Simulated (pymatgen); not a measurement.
# Li₁₃P₄N₁₀Br₃ seen with X-rays and with neutrons

Li₁₃P₄N₁₀Br₃ in the cubic space group Fm3̄m, with a = 14.110 Å. The two patterns below are simulations from the same structure, for Ag Kα radiation (0.5609 Å) and neutrons of 2.52 Å (without magnetic scattering). The axis Q = 4π sin θ/λ doesn’t depend on the wavelength, so lines of the same planes stand at the same place.

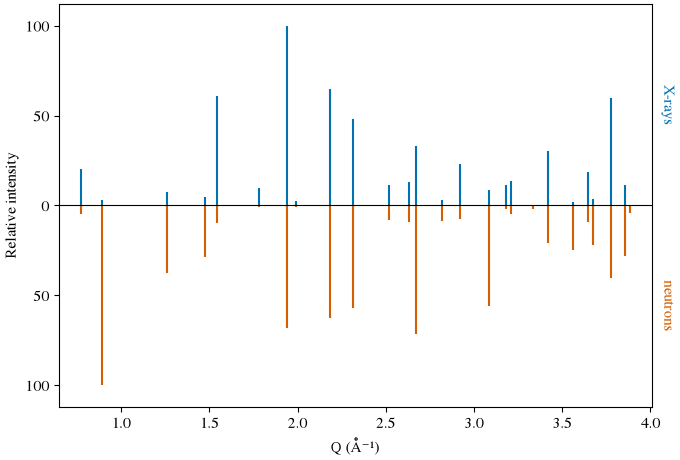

In the range that both cover, (331) (d = 3.237 Å) is the strongest line with X-rays and (200) (d = 7.055 Å) with neutrons. (200) goes from 3 % with X-rays to 100 % with neutrons. (222) goes from 61 % with X-rays to 10 % with neutrons. X-rays scatter from electrons, so Br with 35 of them outweighs Li with 3, and the atoms' scattering falls off towards high Q. Neutrons scatter from nuclei, without such a fall-off, and with scattering lengths that have nothing to do with the number of electrons: 6.8 fm for Br, 5.1 fm for P, 9.4 fm for N and −1.9 fm for Li. The negative sign of Li means a phase opposite to that of the other nuclei. The X-ray pattern was computed with the atoms at rest, the neutron pattern with B factors of 1.2 to 1.4 Å². Both patterns are scaled to their strongest line in the range shown; lines under about 0.5 % are missing.

What the underlying runs cost (pymatgen, Li13P4Br3N10), all on 1 thread of Arm Neoverse V2, shared host:

| run | wall time |
| --- | --- |
| X-ray powder pattern | 1.7 s |
| neutron powder pattern | 1.6 s |
